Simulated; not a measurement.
# Effective band structure of Cu₂GeSe₃

Cu₂GeSe₃ in the orthorhombic space group Imm2, a = 3.986 Å, b = 11.725 Å and c = 5.536 Å. The primitive cell is three times as large as that of a simpler lattice with two atoms a cell, if the elements that take turns on its sites are counted as one. Left: every level that holds over 1.5 % of a small-cell state at that k, drawn alike. Right: the same levels with an area in proportion to that share. Calculated with the LDA functional (a plane-wave cutoff of 420 eV and 10 × 10 × 10 k-points). Zero is the Fermi level. Labels are those of the small cell's zone, taken as ideal and cubic; the true cell departs from that a little, so points that a cubic lattice makes alike can differ here.

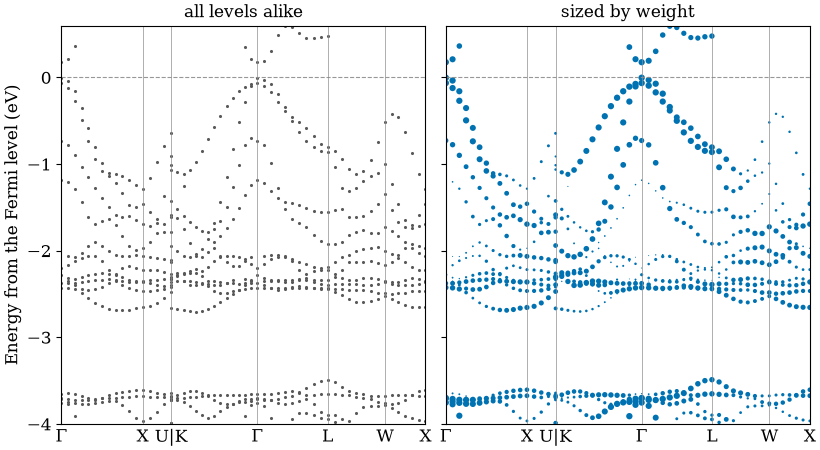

Levels that hold at least 0.8 of a state, those at one energy counted together, carry 4 % of the filled weight down to −4.0 eV, fragments under one half 53 %. So most of the filled weight in this range is shared among several levels. Deeper bands aren't counted, and may be mixed less or more.

## Questions

1. Why are some of the bands faint?

## Answers

1. The true cell is three times as large, so three wave vectors of the small cell fold onto one, and the order mixes their states. A state's shares over them add up to one. A state that is faint here has its weight at the others.

Counted by oxidation states this would be a semiconductor: LDA makes gaps too small and may have closed this one, or nearly so. Spin–orbit coupling is left out. Whether Cu₂GeSe₃ takes this structure at room conditions isn't tested here.

Cost of the run (SCF, states at listed k-points, bands and DOS, LDA, Cu2GeSe3, 6 atoms, k-mesh 10×10×10, cutoff 420 eV, dense mesh 14×14×14): 87 s of wall time on 4 threads of Intel Xeon Platinum 8488C (Sapphire Rapids), shared host.
